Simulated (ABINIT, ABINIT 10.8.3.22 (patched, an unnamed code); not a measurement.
## AlAs (F-43m): changed settings of a GW run in ABINIT

A base run on AlAs (F-43m), then changed inputs.

Calculated with ABINIT 10.8.3.22 (patched build); LDA and many-body steps on it, plane waves.

## 1. The starting structure

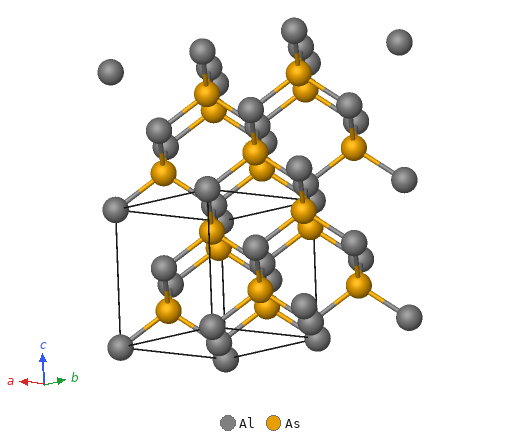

Start, viewed from a free direction; aluminium grey, arsenic orange. 1×2×2 cells are drawn. This picture shows the conventional cell, with its axes. Bonds to atoms that aren't drawn are left out. Some periodic images of atoms are drawn too.

The cell and positions come from the Crystallography Open Database and are kept as given unless a step says otherwise.

## 2. Screening, 4×4×4 mesh, 39 bands, screening to 114.3 eV

This step: ABINIT 10.8.3.22 (patched build); RPA screening on LDA, plane waves, norm-conserving pseudopotentials.

The RPA dielectric matrix is built and inverted for each q.

File run.abi:

```
acell 3*1.0 Angstrom
rprim 
  -0.000000000000 2.830400000000 2.830400000000
  2.830400000000 0.000000000000 2.830400000000
  2.830400000000 2.830400000000 0.000000000000
ntypat 2
znucl 13 33
natom 2
typat 1 2
xred 
  0.000000000000 0.000000000000 0.000000000000
  0.250000000000 0.250000000000 0.250000000000
pp_dirpath "pseudos"
pseudos "Al.upf, As.upf"
ecut 34
ngkpt 4 4 4
nshiftk 1
shiftk 0 0 0
kptopt 1
chksymbreak 0
istwfk *1
occopt 1
irdwfk 1
optdriver 3
nband 39
ecuteps 4.2
inclvkb 2
awtr 1
symchi 1
indata_prefix "in"
outdata_prefix "out"
tmpdata_prefix "tmp"
```

The run is started by

```bash
$ abinit run.abi > log
```

The log of the run:

```text
.Version 10.8.3.22 of ABINIT. v10.8.2 released Aug 2026.

 Symmetries : space group F-4 3 m (#216); Bravais cF (face-center cubic)
[... echo of the input left out ...]
== DATASET  1 ==================================================================
-   mpi_nproc: 1, omp_nthreads: -1 (-1 if OMP is not activated)

--- !DatasetInfo
iteration_state: {dtset: 1, }
dimensions: {natom: 2, nkpt: 8, mband: 39, nsppol: 1, nspinor: 1, nspden: 1, mpw: 2914, }
cutoff_energies: {ecut:  34.0, pawecutdg:  -1.0, }
electrons: {nelect:   1.80000000E+01, charge:   0.00000000E+00, occopt:   1.00000000E+00, tsmear:   1.00000000E-02, }

 SCREENING: Calculation of the susceptibility and dielectric matrices

 Based on a program developped by R.W. Godby, V. Olevano, G. Onida, and L. Reining.
 Incorporated in ABINIT by V. Olevano, G.-M. Rignanese, and M. Torrent.
.Using double precision arithmetic ; gwpc =  8

[... cell and pseudopotentials left out ...]
--------------------------------------------------------------------------------

 ==== K-mesh for the wavefunctions ====
 Number of points in the irreducible wedge :     8
[... list of points left out ...]
 Together with 24 symmetry operations and time-reversal symmetry
 yields    64 points in the full Brillouin Zone.

 ==== Q-mesh for the screening function ====
 Number of points in the irreducible wedge :     8
[... list of points left out ...]
 Together with 24 symmetry operations and time-reversal symmetry
 yields    64 points in the full Brillouin Zone.

 setmesh: FFT mesh size selected  =    27x   27x   27
          total number of points  =        19683

 vcoul_init : cutoff-mode = AUXILIARY_FUNCTION
 q-points for optical limit:   1
     1)      0.000010    0.000020    0.000030

- screening: taking advantage of time-reversal symmetry
- Maximum band index for partially occupied states nbvw = 9
- Remaining bands to be divided among processors   nbcw = 30
- Number of bands treated by each node ~30

 Number of electrons calculated from density =   18.0000; Expected =   18.0000
 average of density, n =  0.058817
 r_s =    1.5952
 omega_plasma =   23.3941 [eV]

 calculating chi0 at frequencies [eV] :
  1    0.000000E+00    0.000000E+00
  2    0.000000E+00    2.339413E+01

--------------------------------------------------------------------------------
  q-point number  1        q = ( 0.000000, 0.000000, 0.000000) [r.l.u.]
--------------------------------------------------------------------------------
[... chi0 elements left out ...]
 For q-point:  0.000010 0.000020 0.000030
  dielectric constant =  15.6257
  dielectric constant without local fields =  17.5351

  Average fulfillment of the sum rule on Im[epsilon] for q-point    1 :     37.81  [%]
[... wings left out ...]
  q-point number  2        q = ( 0.250000, 0.000000, 0.000000) [r.l.u.]
--------------------------------------------------------------------------------
[... chi0 elements left out ...]
  Average fulfillment of the sum rule on Im[epsilon] for q-point    2 :     48.57  [%]

 [... 6 further q-points ...]
```

Wall time 16 s (1 MPI rank of Intel Xeon Platinum 8375C at 2.90GHz (Ice Lake), shared host); peak memory 0.18 GiB.

This step gave:

```yaml
eps_infinity_with_local_fields_on_this_mesh_along_the_program_s_q_direction: 15.63
the_same_without_local_fields: 17.54
plasma_frequency: 23.39 eV
plane_waves_in_the_screening_matrix: 137
```

Local fields lower ε∞ by 11 %. On a Γ-centred mesh this coarse the value itself is usually too large, while a short band sum pulls it down.

## 3. Base

The self-energy is evaluated for the states that the input lists, and the levels follow from it, in one-shot runs by the linearised quasiparticle equation.

This step: G0W0 on LDA, plane waves, norm-conserving pseudopotentials.

Changes to run.abi since step 2:

```diff
@@ -23,8 +23,17 @@
 irdwfk 1
-optdriver 3
+optdriver 4
 nband 39
+gwcalctyp 0
+ecutsigx 34
+symsigma 1
+nkptgw 2
+kptgw 
+  0.0000000000 0.0000000000 0.0000000000
+  0.5000000000 0.5000000000 0.0000000000
+bdgw 
+  7 13
+  8 11
 ecuteps 4.2
-inclvkb 2
-awtr 1
-symchi 1
+irdscr 1
+ppmodel 1
 indata_prefix "in"
```

The run is started by

```bash
$ abinit run.abi > log
```

The log of the run:

```text
.Version 10.8.3.22 of ABINIT. v10.8.2 released Aug 2026.

 Symmetries : space group F-4 3 m (#216); Bravais cF (face-center cubic)
[... echo of the input left out ...]
== DATASET  1 ==================================================================
-   mpi_nproc: 1, omp_nthreads: -1 (-1 if OMP is not activated)

--- !DatasetInfo
iteration_state: {dtset: 1, }
dimensions: {natom: 2, nkpt: 8, mband: 39, nsppol: 1, nspinor: 1, nspden: 1, mpw: 2914, }
cutoff_energies: {ecut:  34.0, pawecutdg:  -1.0, }
electrons: {nelect:   1.80000000E+01, charge:   0.00000000E+00, occopt:   1.00000000E+00, tsmear:   1.00000000E-02, }

 SIGMA: Calculation of the GW corrections

 Based on a program developped by R.W. Godby, V. Olevano, G. Onida, and L. Reining.
 Incorporated in ABINIT by V. Olevano, G.-M. Rignanese, and M. Torrent.
.Using double precision arithmetic ; gwpc =  8

[... cell and pseudopotentials left out ...]
--------------------------------------------------------------------------------

 ==== K-mesh for the wavefunctions ====
 Number of points in the irreducible wedge :     8
[... list of points left out ...]
 Together with 24 symmetry operations and time-reversal symmetry
 yields    64 points in the full Brillouin Zone.

 ==== Q-mesh for screening function ====
 Number of points in the irreducible wedge :     8
[... list of points left out ...]
 Together with 24 symmetry operations and time-reversal symmetry
 yields    64 points in the full Brillouin Zone.

 vcoul_init : cutoff-mode = AUXILIARY_FUNCTION
 q-points for optical limit:   1
     1)      0.000010    0.000020    0.000030
 setmesh: FFT mesh size selected  =    40x   40x   40
          total number of points  =        64000

 Number of electrons calculated from density =   18.0000; Expected =   18.0000
 average of density, n =  0.058817
 r_s =    1.5952
 omega_plasma =   23.3941 [eV]

 === KS Band Gaps ===
  >>>> For spin  1
   Minimum direct gap =   1.8347 [eV], located at k-point      :   0.0000  0.0000  0.0000
   Fundamental gap    =   1.3509 [eV], Top of valence bands at :   0.0000  0.0000  0.0000
                                       Bottom of conduction at :   0.5000  0.5000  0.0000
 SIGMA fundamental parameters:
 PLASMON POLE MODEL  1
 number of plane-waves for SigmaX                 2891
 number of plane-waves for SigmaC and W            137
 number of plane-waves for wavefunctions          2891
 number of bands                                    39
 number of independent spin polarizations            1
 number of spinorial components                      1
 number of k-points in IBZ                           8
 number of q-points in IBZ                           8
 number of symmetry operations                      24
 number of k-points in BZ                           64
 number of q-points in BZ                           64
 number of frequencies for dSigma/dE                 9
 frequency step for dSigma/dE [eV]                0.25
 number of omega for Sigma on real axis              0
 max omega for Sigma on real axis  [eV]           0.00
 zcut for avoiding poles [eV]                     0.10

 EPSILON^-1 parameters (SCR file):
 dimension of the eps^-1 matrix on file            137
 dimension of the eps^-1 matrix used               137
 number of plane-waves for wavefunctions          2891
 number of bands                                    39
 number of q-points in IBZ                           8
 number of frequencies                               2
 number of real frequencies                          1
 number of imag frequencies                          1

 matrix elements of self-energy operator (all in [eV])

 Perturbative Calculation

--- !SelfEnergy_ee
iteration_state: {dtset: 1, }
kpoint     : [   0.000,    0.000,    0.000, ]
spin       : 1
KS_gap     :    1.835
QP_gap     :    2.882
Delta_QP_KS:    1.048
data: !SigmaeeData |
     Band     E0 <VxcDFT>   SigX SigC(E0)      Z dSigC/dE  Sig(E)    E-E0       E
        7   3.709 -12.770 -15.317   1.955   0.785  -0.274 -13.235  -0.464   3.244
        8   3.709 -12.770 -15.317   1.955   0.785  -0.274 -13.235  -0.464   3.244
        9   3.709 -12.770 -15.317   1.955   0.785  -0.274 -13.235  -0.464   3.244
       10   5.544 -11.842  -7.656  -3.450   0.792  -0.263 -11.259   0.583   6.127
       11   7.973  -9.499  -4.835  -3.984   0.785  -0.274  -8.965   0.534   8.507
       12   7.973  -9.499  -4.835  -3.984   0.785  -0.274  -8.965   0.534   8.507
       13   7.973  -9.499  -4.835  -3.984   0.785  -0.274  -8.965   0.534   8.507

--- !SelfEnergy_ee
iteration_state: {dtset: 1, }
kpoint     : [   0.500,    0.500,    0.000, ]
spin       : 1
KS_gap     :    3.523
QP_gap     :    4.501
Delta_QP_KS:    0.978
data: !SigmaeeData |
     Band     E0 <VxcDFT>   SigX SigC(E0)      Z dSigC/dE  Sig(E)    E-E0       E
        8   1.536 -11.442 -14.619   2.413   0.770  -0.298 -12.031  -0.589   0.947
        9   1.536 -11.442 -14.619   2.413   0.770  -0.298 -12.031  -0.589   0.947
       10   5.060  -8.534  -4.576  -3.472   0.801  -0.248  -8.145   0.389   5.449
       11   5.922  -9.156  -5.076  -3.452   0.798  -0.252  -8.655   0.501   6.423

== END DATASET(S) ==============================================================
================================================================================

 -outvars: echo values of variables after computation  --------
           etotal      0.0000000000E+00
            nband          39
             nkpt           8
          spgroup         216
 [... the other variables as echoed above ...]

 Calculation completed.
```

The job ended after 6.8 s (1 MPI rank; peak memory 0.18 GiB).

Numbers from this step:

| Property | Result |
| --- | --- |
| G0W0 gap on the points computed | 2.205 eV |
| starting gap on the mesh | 1.351 eV |
| k of the valence top | 0, 0, 0 |
| k of the conduction bottom | 0.5, 0.5, 0 |
| Z at the valence top | 0.785 |
| Z at the conduction bottom | 0.801 |
| least direct G0W0 gap on the computed points | 2.883 eV |

The gap on the mesh goes from 1.35 eV to 2.20 eV, a correction of +0.85 eV.

## 4. Exchange cutoff

Changes to run.abi since step 3:

```diff
@@ -26,3 +26,3 @@
 gwcalctyp 0
-ecutsigx 34
+ecutsigx 68
 symsigma 1
```

The run is started by

```bash
$ abinit run.abi > log
```

The log of the run:

```text
.Version 10.8.3.22 of ABINIT. v10.8.2 released Aug 2026.

 Symmetries : space group F-4 3 m (#216); Bravais cF (face-center cubic)
[... echo of the input left out ...]
== DATASET  1 ==================================================================
-   mpi_nproc: 1, omp_nthreads: -1 (-1 if OMP is not activated)

--- !DatasetInfo
iteration_state: {dtset: 1, }
dimensions: {natom: 2, nkpt: 8, mband: 39, nsppol: 1, nspinor: 1, nspden: 1, mpw: 2914, }
cutoff_energies: {ecut:  34.0, pawecutdg:  -1.0, }
electrons: {nelect:   1.80000000E+01, charge:   0.00000000E+00, occopt:   1.00000000E+00, tsmear:   1.00000000E-02, }

 SIGMA: Calculation of the GW corrections

 Based on a program developped by R.W. Godby, V. Olevano, G. Onida, and L. Reining.
 Incorporated in ABINIT by V. Olevano, G.-M. Rignanese, and M. Torrent.
.Using double precision arithmetic ; gwpc =  8

[... cell and pseudopotentials left out ...]
--------------------------------------------------------------------------------

 ==== K-mesh for the wavefunctions ====
 Number of points in the irreducible wedge :     8
[... list of points left out ...]
 Together with 24 symmetry operations and time-reversal symmetry
 yields    64 points in the full Brillouin Zone.

 ==== Q-mesh for screening function ====
 Number of points in the irreducible wedge :     8
[... list of points left out ...]
 Together with 24 symmetry operations and time-reversal symmetry
 yields    64 points in the full Brillouin Zone.

 vcoul_init : cutoff-mode = AUXILIARY_FUNCTION
 q-points for optical limit:   1
     1)      0.000010    0.000020    0.000030
 setmesh: FFT mesh size selected  =    48x   48x   48
          total number of points  =       110592

 Number of electrons calculated from density =   18.0000; Expected =   18.0000
[...]
number of omega for Sigma on real axis              0
 max omega for Sigma on real axis  [eV]           0.00
 zcut for avoiding poles [eV]                     0.10

 EPSILON^-1 parameters (SCR file):
 dimension of the eps^-1 matrix on file            137
 dimension of the eps^-1 matrix used               137
 number of plane-waves for wavefunctions          2891
 number of bands                                    39
 number of q-points in IBZ                           8
 number of frequencies                               2
 number of real frequencies                          1
 number of imag frequencies                          1

 matrix elements of self-energy operator (all in [eV])

 Perturbative Calculation

--- !SelfEnergy_ee
iteration_state: {dtset: 1, }
kpoint     : [   0.000,    0.000,    0.000, ]
spin       : 1
KS_gap     :    1.835
QP_gap     :    2.882
Delta_QP_KS:    1.047
data: !SigmaeeData |
     Band     E0 <VxcDFT>   SigX SigC(E0)      Z dSigC/dE  Sig(E)    E-E0       E
        7   3.709 -12.770 -15.317   1.955   0.785  -0.274 -13.235  -0.465   3.244
        8   3.709 -12.770 -15.317   1.955   0.785  -0.274 -13.235  -0.465   3.244
        9   3.709 -12.770 -15.317   1.955   0.785  -0.274 -13.235  -0.465   3.244
[...]
--- !SelfEnergy_ee
iteration_state: {dtset: 1, }
kpoint     : [   0.500,    0.500,    0.000, ]
spin       : 1
KS_gap     :    3.523
QP_gap     :    4.498
Delta_QP_KS:    0.974
data: !SigmaeeData |
     Band     E0 <VxcDFT>   SigX SigC(E0)      Z dSigC/dE  Sig(E)    E-E0       E
[...]
10   5.060  -8.534  -4.581  -3.472   0.801  -0.248  -8.148   0.385   5.445
       11   5.922  -9.156  -5.083  -3.452   0.798  -0.252  -8.660   0.496   6.418

== END DATASET(S) ==============================================================
================================================================================

 -outvars: echo values of variables after computation  --------
           etotal      0.0000000000E+00
            nband          39
             nkpt           8
          spgroup         216
 [... the other variables as echoed above ...]

 Calculation completed.
```

The job ended after 7.6 s (1 MPI rank; peak memory 0.28 GiB).

This step gave:

- G0W0 gap on the points computed: 2.201 eV
- starting gap on the mesh: 1.351 eV
- k of the valence top: 0, 0, 0
- k of the conduction bottom: 0.5, 0.5, 0
- Z at the valence top: 0.785
- Z at the conduction bottom: 0.801
- least direct G0W0 gap on the computed points: 2.882 eV

## 5. Exchange cutoff of one hartree

Changes to run.abi since step 4:

```diff
@@ -26,3 +26,3 @@
 gwcalctyp 0
-ecutsigx 68
+ecutsigx 1
 symsigma 1
```

The run is started by

```bash
$ abinit run.abi > log
```

The log of the run:

```text
.Version 10.8.3.22 of ABINIT. v10.8.2 released Aug 2026.

 Symmetries : space group F-4 3 m (#216); Bravais cF (face-center cubic)
[... echo of the input left out ...]
== DATASET  1 ==================================================================
-   mpi_nproc: 1, omp_nthreads: -1 (-1 if OMP is not activated)

--- !DatasetInfo
iteration_state: {dtset: 1, }
dimensions: {natom: 2, nkpt: 8, mband: 39, nsppol: 1, nspinor: 1, nspden: 1, mpw: 2914, }
cutoff_energies: {ecut:  34.0, pawecutdg:  -1.0, }
electrons: {nelect:   1.80000000E+01, charge:   0.00000000E+00, occopt:   1.00000000E+00, tsmear:   1.00000000E-02, }

 SIGMA: Calculation of the GW corrections

 Based on a program developped by R.W. Godby, V. Olevano, G. Onida, and L. Reining.
 Incorporated in ABINIT by V. Olevano, G.-M. Rignanese, and M. Torrent.
.Using double precision arithmetic ; gwpc =  8

[... cell and pseudopotentials left out ...]
--------------------------------------------------------------------------------

 ==== K-mesh for the wavefunctions ====
 Number of points in the irreducible wedge :     8
[... list of points left out ...]
 Together with 24 symmetry operations and time-reversal symmetry
 yields    64 points in the full Brillouin Zone.

 ==== Q-mesh for screening function ====
 Number of points in the irreducible wedge :     8
[... list of points left out ...]
 Together with 24 symmetry operations and time-reversal symmetry
 yields    64 points in the full Brillouin Zone.

 vcoul_init : cutoff-mode = AUXILIARY_FUNCTION
 q-points for optical limit:   1
     1)      0.000010    0.000020    0.000030
 setmesh: FFT mesh size selected  =    24x   24x   24
          total number of points  =        13824

 Number of electrons calculated from density =   18.0000; Expected =   18.0000
[...]
number of omega for Sigma on real axis              0
 max omega for Sigma on real axis  [eV]           0.00
 zcut for avoiding poles [eV]                     0.10

 EPSILON^-1 parameters (SCR file):
 dimension of the eps^-1 matrix on file            137
 dimension of the eps^-1 matrix used                15
 number of plane-waves for wavefunctions          2891
 number of bands                                    39
 number of q-points in IBZ                           8
 number of frequencies                               2
 number of real frequencies                          1
 number of imag frequencies                          1

 matrix elements of self-energy operator (all in [eV])

 Perturbative Calculation

--- !SelfEnergy_ee
iteration_state: {dtset: 1, }
kpoint     : [   0.000,    0.000,    0.000, ]
spin       : 1
KS_gap     :    1.835
QP_gap     :    3.085
Delta_QP_KS:    1.250
data: !SigmaeeData |
     Band     E0 <VxcDFT>   SigX SigC(E0)      Z dSigC/dE  Sig(E)    E-E0       E
        7   3.709 -12.770 -12.359   2.121   0.798  -0.252 -10.748   2.022   5.731
        8   3.709 -12.770 -12.359   2.121   0.798  -0.252 -10.748   2.022   5.731
        9   3.709 -12.770 -12.359   2.121   0.798  -0.252 -10.748   2.022   5.731
[...]
--- !SelfEnergy_ee
iteration_state: {dtset: 1, }
kpoint     : [   0.500,    0.500,    0.000, ]
spin       : 1
KS_gap     :    3.523
QP_gap     :    3.554
Delta_QP_KS:    0.031
data: !SigmaeeData |
     Band     E0 <VxcDFT>   SigX SigC(E0)      Z dSigC/dE  Sig(E)    E-E0       E
[...]
10   5.060  -8.534  -3.700  -3.473   0.805  -0.242  -7.438   1.096   6.155
       11   5.922  -9.156  -4.145  -3.379   0.805  -0.243  -7.843   1.313   7.235

== END DATASET(S) ==============================================================
================================================================================

 -outvars: echo values of variables after computation  --------
           etotal      0.0000000000E+00
            nband          39
             nkpt           8
          spgroup         216
 [... the other variables as echoed above ...]

 Calculation completed.
```

The job ended after 2.5 s (1 MPI rank; peak memory 0.15 GiB).

The run ended normally, though the input holds a fault or crude settings.

The fault put into this input: exchange cutoff of one hartree. It printed a gap of 0.42 eV, an artefact of the input.

## 6. The runs together

Times are wall times on 1 MPI rank of Intel Xeon Platinum 8375C at 2.90GHz (Ice Lake), shared host, good to a factor of about two. A run's time includes the screening step that it read.

```csv
run,mesh,bands,screening cutoff (eV),DFT gap (eV),gap on the mesh (eV),direct (eV),ε∞ used,time
base,4×4×4,39,114.3,1.351,2.205,2.883,15.63,23 s
exchange cutoff,4×4×4,39,114.3,1.351,2.201,2.882,15.63,24 s
```

## 7. Results

```json
{
  "base": "2.205 eV",
  "exchange cutoff": "2.201 eV",
  "known limits": "not at the basis limit; exchange with frozen shells missing; no spin-orbit coupling; coarse k mesh"
}
```

Exchange cutoff: −0.004 eV against base (keys changed: ecutsigx). Bands and cutoff are finite, so the gap is not at the basis limit. The miss can reach some tenths of an eV and take either sign; the mesh is an error of its own. In the G0W0 runs levels were corrected at 2 k points alone, so a gap called «on the mesh» is the least over those, and an edge elsewhere would be missed. The 4×4×4 mesh is coarse for this cell, which bears on the long-range parts of exchange and screening. The norm-conserving file of at least one element keeps a d shell over frozen s and p shells of the same row. Exchange with those shells is missing from the self-energy, an error of 0.3 to 0.9 eV in cases checked, whose sign depends on which edge lies on those atoms. The many-body steps are scalar-relativistic: spin-orbit coupling is not in them.

[Paths, hosts, dates, memory and timing lines, banners, echoed tables and standing remarks are left out of the program output.]

[Logs are printed without paths, hosts, clocks, repeated set-up lines and the standing remarks that a program may print on its own settings, such as how far it seeks lower states.]

[Runs of the session that timed out or met a known fault of the program may be left out.]

[Hosts, paths, dates, database ids (printed as entryN), source tags and the programs' standing remarks are cut or masked in the printed files.]

[G0W0 gaps are taken among the corrected bands and points alone; a level outside them can change the order at an edge.]

[Where the unnamed code stands beside ABINIT at settings called matched, ABINIT's density can come from a denser mesh and the files from another edition; pairs whose starting gaps differed by over 0.03 eV were left out, so agreement reads better than it is.]
